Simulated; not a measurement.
# Cl_O (+1) in a 72-atom cell of SnO2 (P4_2/mnm), part 2 of 2

Aim: the structure, spin and electronic states of Cl_O in SnO2 (P4_2/mnm) with charge +1. The model is a cell of 72 host atoms with 1 O taken out and 1 Cl put in.

Plane-wave PAW DFT, r2SCAN; relaxation and single points of a defect supercell at fixed charge in a uniform background.

So far: The structure; Geometry, r2SCAN.

### Step 3. Single point

Level of this step: plane-wave PAW DFT, r2SCAN; single point of a charged defect supercell on the structure relaxed with r2SCAN; PAW set soft_1.

The relaxed structure is kept and the sampling changed to a 2×2×2 shifted mesh. This run also reports how far each state near the gap is spread.

The sampling is now a 2×2×2 shifted mesh.

Contents of qp1.point/input.yaml:

```yaml
crystal:
  checkpoint: "../qp1.relax.run"
  host: checkpoint
total_charge: 1
basis:
  ecutwfc: 500
  xc_grid: 2
hamiltonian:
  xc: r2scan
  pseudopotentials: { kind: paw, paw: { folder: soft_1 } }
kpoints:
  mp_grid: { grid: [2, 2, 2], shift: [0.5, 0.5, 0.5] }
scf:
  occupations: { method: fermi_dirac, width: 0.01 }
  max_iter: 100
output:
  forces: true
  eigenvalues: true
  charged_corrections:
    epsilon: [4.6, 4.6, 4.91]
    static_epsilon: [13.48, 13.48, 10.42]
    defect_position: [0.402971, 0.597029, 0.5]
  eigenstates: { localisation: true }
  populations: true
  band_densities: [{ bands: [v1, v1] }, { bands: [c1, c1] }]
  write_density: true
  write_potential: true
  volumetric_format: npy
checkpoint:
  read: "../qp1.relax.run"
  write: "../qp1.point.run"
  compress: false
  write_wavefunctions: false
  write_every: 100000
```

Launch:

```sh
$ dft run input.yaml --threads 4 --pin off --max-ram 15073MiB --backend cpu --events-out ev --progress --plain --runs-dir out
```

Numbers of over 12 decimals in the logs are rounded to 6 here.

The log of the run:

```text
[...]
crystal.checkpoint: the structure is that of <dir>, a `relax` run, at its step 6: its result, under r2scan at a charge of 1 e; 72 atoms read, 0 with a starting moment; crystal.structure_sha256 for this input is
[...]
Crystal: 72 atoms, lattice volume = 869.415 Å³
Basis set: ecut = 500 eV, 22119 PW (Γ), exchange–correlation on 144×144×144 points (8 copies of the dense FFT grid, shifted against one another)
Bands: 384, of which v1, the nominal top of the filled ones, is band 312 counted from 1 (311 counted from 0)
Symmetry: 1 space group operations
[...]
k-points: 4 of 8 (time reversal used)
[...]
SCF iter   4: F=-172755.744580 eV  HF=-172755.744580 eV  |F-HF|=4.57e-8  |Δ(HF+E_count)|=   2.96e-6  Δρ=3.74e-6  dr2=7.30e-8  dr2_τ=6.51e-9  ethr=1.60e-11  ⟨swp⟩=13.0  Hψ=12673  notcnv=0
SCF 1 converged in 4 iterations: F = -172755.744580 eV  dr2 = 7.30e-8
[...]
SCF converged after 4 iterations
Free energy (F): -172755.744580 eV
[...]
Internal energy: -172755.744580 eV  (E = F + TS)
E sigma→0 (E₀):  -172755.744580 eV
Fermi energy:    10.438923 eV
[...]
--- Forces (eV/Å), atoms counted from 1 ---
  atom   1  Sn    -0.00490125     0.00506394     0.00582198
  atom   2  Sn    -0.00270811     0.00012610     0.00136389
  [... 9 atoms left out ...]
  atom  12  O     -0.00137398    -0.00357424    -0.00480990
  [... 5 atoms left out ...]
  atom  18  O      0.00105988    -0.00322478     0.00975120
  [... 6 atoms left out ...]
  atom  25  Sn    -0.00764035     0.00485715     0.00010216
  [... 2 atoms left out ...]
  atom  28  Cl    -0.00652027     0.01165798    -0.00130582
  atom  29  O      0.00957922     0.00585193     0.00405284
  [... 5 atoms left out ...]
  atom  35  O      0.01088462     0.00297871    -0.00781428
  [... 9 atoms left out ...]
  atom  45  O      0.01833118    -0.01846787    -0.00070550
  [... 16 atoms left out ...]
  atom  62  Sn     0.00311897    -0.00577906     0.01416238
  [... 5 atoms left out ...]
  atom  68  Sn    -0.00122427    -0.00479691    -0.01586186
  [... 2 atoms left out ...]
  atom  71  O      0.00726667     0.00672754     0.00898971
  [... 1 atom left out ...]
  max |Σ_I F_I| component: 1.43e-3 eV/Å
[...]
F Makov-Payne    = n/a  (the rows are of the electrons' constant alone; dft place-levels tells what screens the charge)
[...]
--- Band table (eV) ---
[...]
[... further k-points left out ...]
--- Löwdin populations: 72 sites ---
  site symbol       q [e]
     0     Sn     12.1369
     1     Sn     12.1230
  [... 9 atoms left out ...]
    11      O      6.8603
  [... 5 atoms left out ...]
    17      O      6.8603
  [... 6 atoms left out ...]
    24     Sn     12.1883
  [... 2 atoms left out ...]
    27     Cl      7.0951
    28      O      6.8593
  [... 5 atoms left out ...]
    34      O      6.8593
  [... 9 atoms left out ...]
    44      O      6.8504
  [... 16 atoms left out ...]
    61     Sn     12.1947
  [... 5 atoms left out ...]
    67     Sn     12.1946
  [... 2 atoms left out ...]
    70      O      6.8622
  [... 1 atom left out ...]
  spilling = 0.005038 (of n_electrons = 624.000000)
--- Band densities, each state counted as filled ---
  window                                       electrons  max residual (eV)  cut levels
  bands: [v1, v1]                               2.000000             2.8e-9           0
  bands: [c1, c1]                               2.000000             2.2e-4           0
```

It took 2.8 min on 4 threads of Intel Xeon Platinum 8259CL at 2.50GHz (Skylake/Cascade Lake), shared host; peak memory 7.2 GiB.

The column dr2 measures how far the density is from self-consistency, as an energy; F and HF (Harris–Foulkes) agree once it is small.

Under r2SCAN at a 2×2×2 shifted mesh the largest force component on this structure is 0.02 eV/Å.

From eigenstates.tsv, first k-point; energies on the run's zero. The participation number counts the atoms that a state is spread over, of 72; bands count from 0.

```
spin  band  energy (eV)  occupation  participation  largest share on  share
both   306        8.502        2.00           35.5               O33   0.05
both   307        8.509        2.00           37.9               O64   0.04
both   308        8.591        2.00           36.5               O57   0.05
both   309        8.610        2.00           34.6               O70   0.07
both   310        8.624        2.00           27.8               O16   0.07
both   311        8.923        2.00           43.5               O58   0.04
both   312       11.950        0.00           68.6              Sn25   0.02
both   313       13.434        0.00           46.0              Sn62   0.05
both   314       13.514        0.00           49.7              Sn25   0.04
both   315       13.659        0.00           64.1              Sn68   0.03
both   316       14.178        0.00           58.0              Sn61   0.04
```

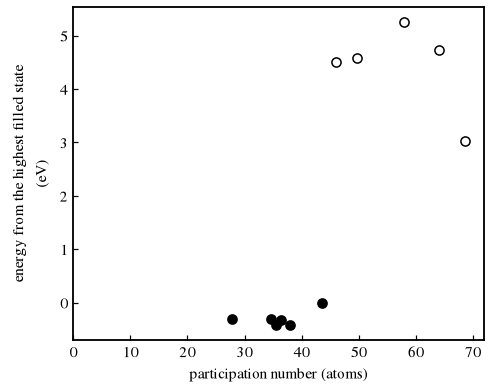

States next to the filling edge at the first k-point: energy against spread. Filled marks are occupied, open marks empty.

Under r2SCAN at the first k-point of a 2×2×2 shifted mesh, the highest filled state is spread over 44 of 72 atoms, and the lowest empty one, 3.03 eV above it, is spread over 69 of 72 atoms.

Löwdin populations of the atoms near the centre, and their excess over far atoms of the same element, which can also hold differences between inequivalent host sites (the log counts sites from 0):

```
atom  distance from the centre (Å)  electrons  excess
Cl28                          0.18      7.095       -
Sn68                          2.33     12.195   0.067
Sn62                          2.34     12.195   0.067
Sn25                          2.42     12.188   0.060
 O45                          2.65      6.850  -0.009
 O18                          2.92      6.860   0.001
 O12                          2.93      6.860   0.001
 O35                          2.95      6.859   0.000
```

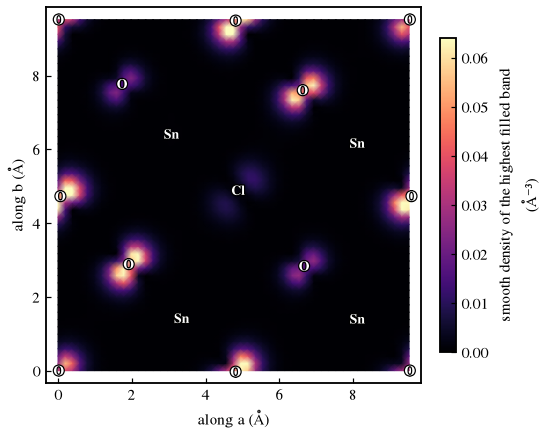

Smooth density of the highest filled band in the ab plane at fractional z = 0.500, through the centre, with atoms of Sn and O and Cl within 0.45 Å of it.

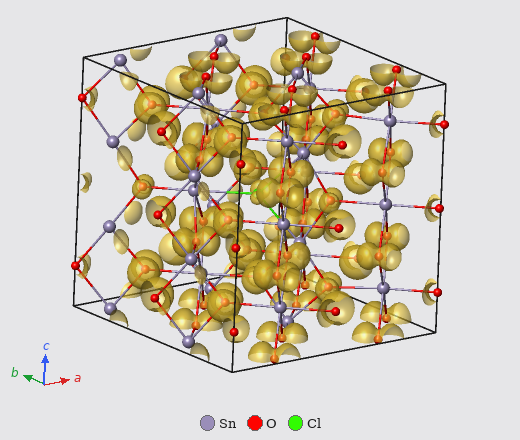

Surface of smooth density of the highest filled band = 0.0073 Å⁻³, which holds about 70 % of the integral of its size. Bonds to atoms that aren't drawn are left out.

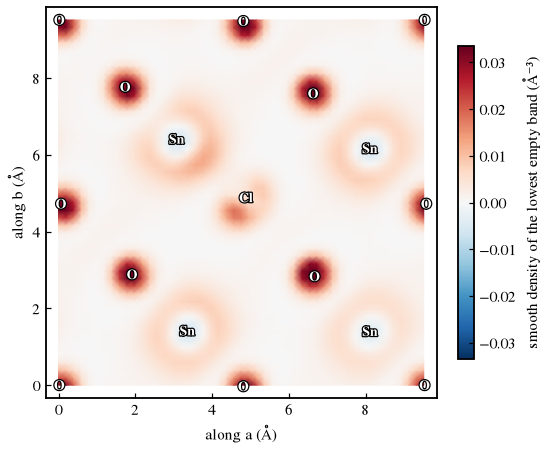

Smooth density of the lowest empty band in the ab plane at fractional z = 0.500, through the centre, with atoms of Sn and O and Cl within 0.45 Å of it.

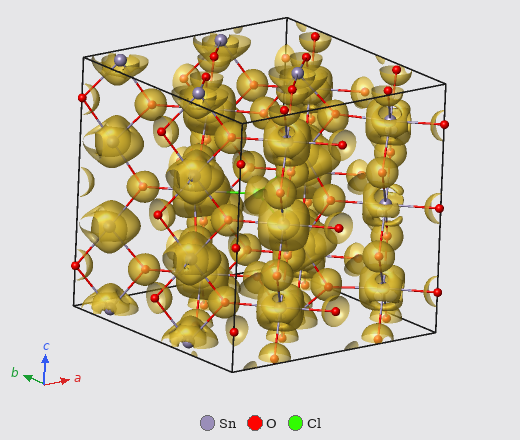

Surfaces of smooth density of the lowest empty band = ±0.005 Å⁻³, which hold about 50 % of the integral of its size. The two colours are the two signs. Bonds to atoms that aren't drawn are left out.

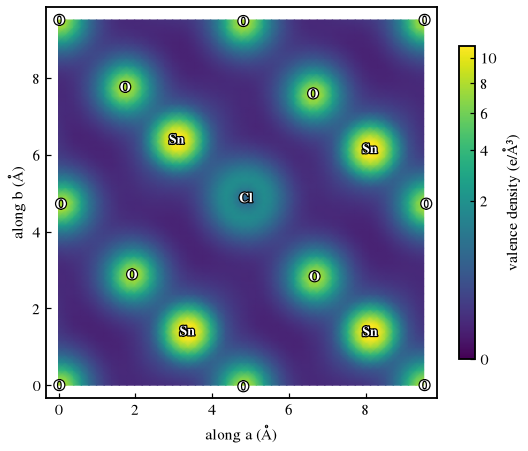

Valence density in the ab plane at fractional z = 0.500, through the centre, with atoms of Sn and O and Cl within 0.45 Å of it. It is the smooth field of the valence electrons, not physical close to the nuclei. The colour scale is stretched toward low values.

From the caveats of place-levels on the r2SCAN run of this state at a 2×2×2 shifted mesh, each cut to its opening words:

- charge +1: it parts from the run at its places by a charge that spreads by about 4.1 Å along one vector (1.6 Å or more is wide), by its potential at epsilon [4.6, 4.6, [...]
- charge +1: its displacements don't fall off away from the defect: farther atoms stand 0.062 Å off the host's places

### Step 4. What came out

```yaml
charge: +1
total_moment: none, the run has no spin polarisation
energy_gained_in_the_first_finished_relaxation_of_this_state_as_set_up: 6.12 eV, from the randomly displaced start
largest_displacement_from_the_ideal_sites: 0.36 Å
neighbours_of_cl28: Sn 2.35, Sn 2.40, Sn 2.40, O 2.73, O 2.86, O 2.87, O 2.89, O 2.89 Å
move_of_cl28_off_its_site: 0.18 Å
highest_filled_state_at_the_first_k_point: spread over 44 of 72 atoms
lowest_empty_state_at_the_first_k_point: 3.03 eV above it, spread over 69 of 72 atoms
```

What this shows: At charge +1 the cell relaxes by 6.12 eV from its start (a figure that depends in part on that start) in its first finished relaxation; after the last one (r2SCAN) atoms stand up to 0.36 Å from the ideal sites; at the first k-point the highest filled state is spread over 44 of 72 atoms and the lowest empty one lies 3.03 eV above it. place-levels (r2SCAN) holds charge +1 at 0 μB, and puts (+1/0) at 1.81 eV (with band filling) (no change of the lowest state) above the valence top, with a gap of 1.80 eV. The energy fell by 6.117 eV from the randomly displaced start; against the sites as typed, Sn25 ends farthest off, by 0.36 Å, once the mean shift is taken out. Against a neutral run at the same places, place-levels reads the difference in charge as wide (4.05 Å where it is widest against the cell, wide from 1.65 Å); the carrier so read can be that of either run. Keep in mind: r2SCAN makes the gap too small and tends to spread out bound carriers; spin–orbit coupling, which can matter with heavy atoms, is left out.

[Logs are printed without paths, hosts, clocks, repeated set-up lines and the standing remarks that a program may print on its own settings, such as how far it seeks lower states.]

[Hosts, paths, dates, database ids (printed as entryN), source tags and the programs' standing remarks are cut or masked in the printed files.]

[A defect's name tells the site on which it was built; relaxed atoms can leave that site.]

[For some hosts the program warned that the k-mesh of the response run may be too coarse for force constants and the static dielectric constant; such warnings are not shown here.]
